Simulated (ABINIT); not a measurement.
# Au (Gold): heat capacity C_V against temperature, fitted and tested on a withheld row

The database entry behind the starting cell differs from later determinations by our own check (0.1 to 0.3 % short, probably kX units), so it need not match the best structure at ambient conditions.

System: Au (Gold), 1 Au in the cell, space group Fm-3m. Cell as run: a = 2.938, b = 2.938, c = 2.938 Å, angles 60.0, 60.0, 60.0°, 1 atoms. From the study “Au (Gold): phonons and their coupling to the electrons”.

Method: DFT PBE, scalar-relativistic, plane waves, PseudoDojo norm-conserving pseudopotentials (ABINIT 10.8.3). Settings shared by all rows: cutoff 32 Ha, 12×12×12 k-mesh, nonlocal form Legendre, Gaussian occupations, smearing width 0.01 Ha, 4×4×4 q-mesh, DOS mesh 19×19×19. These meshes don't fix the electron-phonon coupling of Au (Gold): λ on the q mesh runs from 0.19 to 0.25 with the way of summing, weak coupling throughout. The base run prints -1.6 GPa, mostly the error of a finite basis; the relaxation, with a smoothed and higher cutoff, had brought the cell to rest. An error of this size shows a cutoff that is short for these files. These are harmonic frequencies at zero temperature: anharmonic shifts and linewidths and thermal expansion are left out. Spin-orbit coupling is left out, which can matter for the heavy elements here.

Harmonic thermodynamic functions per atom, summed over the density of states scaled to three modes an atom; melting is ignored.

Computed values, one withheld:

```tsv
temperature (K)	heat capacity C_V (J/mol-atom/K)
0	0.00
50	16.40
100	22.16
200	24.19
300	?
400	24.75
500	24.82
600	24.86
700	24.88
800	24.90
900	24.90
1000	24.91
```

**Question.** Choose a law, fit it, and give the withheld heat capacity C_V (temperature = 300 K).

**Law.** At high temperature the harmonic heat capacity approaches 3R as C_V = 3R (1 − Θ²/20T² + b/T⁴), a parabola in 1/T², with Θ the second-moment Debye temperature. Only rows above 0.85 × 3R are used. In symbols, C_V = c0 + c1 w + c2 w², w = 10⁴/T², with heat capacity C_V in J/mol-atom/K.

**Fit.** Least squares on 9 rows gives c0 = 24.9429, c1 = -3.0874 and c2 = 0.30451.

```tsv
temperature (K)	w	computed	fit	computed − fit
100	1	22.16	22.160	0.000
200	0.25	24.19	24.190	0.000
400	0.0625	24.75	24.751	-0.001
500	0.04	24.82	24.820	0.000
600	0.027778	24.86	24.857	0.003
700	0.020408	24.88	24.880	0.000
800	0.015625	24.90	24.895	0.005
900	0.012346	24.90	24.905	-0.005
1000	0.01	24.91	24.912	-0.002
```

The intercept, 24.94, stands against 3R = 24.94 J/(mol K). From the linear term, Θ = √(−20 × 10⁴ c1 / c0) = 157 K.

**Prediction.** At temperature = 300 K, w = 0.11111, so the law predicts 24.604 J/mol-atom/K. The computed value is 24.60 J/mol-atom/K, within one unit of its last digit of the prediction. The row lies between fitted rows, so this is an interpolation. The miss is of the size of the rounding of the printed values.

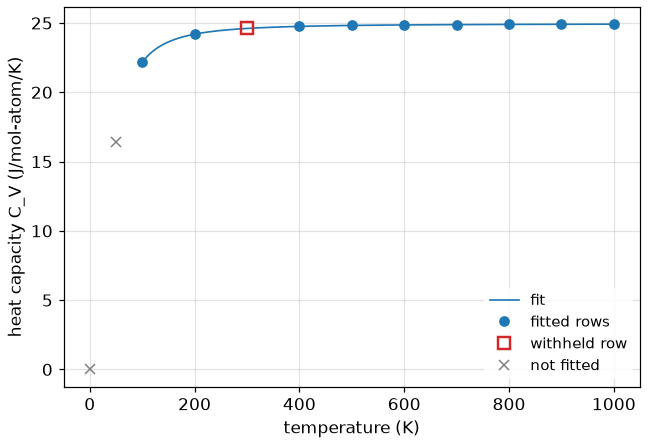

The rows, the fitted law and the withheld row.

Wall times in the study that this comes from, which may hold more runs than are used here (ABINIT, PBE, Au, 1 atom, k-mesh 12×12×12, cutoff 32 Ha), on shared hosts:

| run | q-mesh | hardware | wall time |
| --- | --- | --- | --- |
| single point | – | 4 MPI ranks of Arm Neoverse V1 | 14 s |
| phonons by linear response | 4×4×4 | 4 MPI ranks of Arm Neoverse V1 | 54 min |
| phonon density of states | 4×4×4 | 1 thread of Arm Neoverse V1 | 0.62 s |

Each time is that of one step. Some steps read the files of earlier runs, which need not all be listed here.

[Host names and launcher messages were left out of these logs when they were recorded.]

[Logs are printed without paths, hosts, clocks, repeated set-up lines and the standing remarks that a program may print on its own settings, such as how far it seeks lower states.]

[Hosts, paths, dates, database ids (printed as entryN), source tags and the programs' standing remarks are cut or masked in the printed files.]
